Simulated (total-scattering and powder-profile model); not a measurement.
# Cr₂CoS₄: one structure, two pair distribution functions

Cr₂CoS₄, cubic, space group Fd3̄m (No. 227); a = 9.900 Å. Both functions were computed from this structure, cut at Q = 25 Å⁻¹.

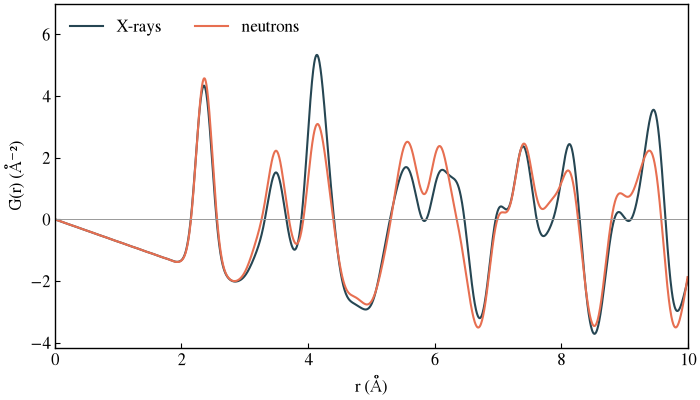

Every pair of atoms contributes at the same distance to both curves, but not with the same weight, since it counts by the product of what both atoms scatter. Co–Co pairs, nearest at 4.29 Å, have a weight of 1.85 with X-rays and 0.68 with neutrons (1 would be a pair of average scatterers). X-rays weigh atoms by their electrons (Co 27, Cr 24 and S 16), neutrons by nuclear scattering lengths (Co 2.5 fm, Cr 3.6 fm and S 2.8 fm).
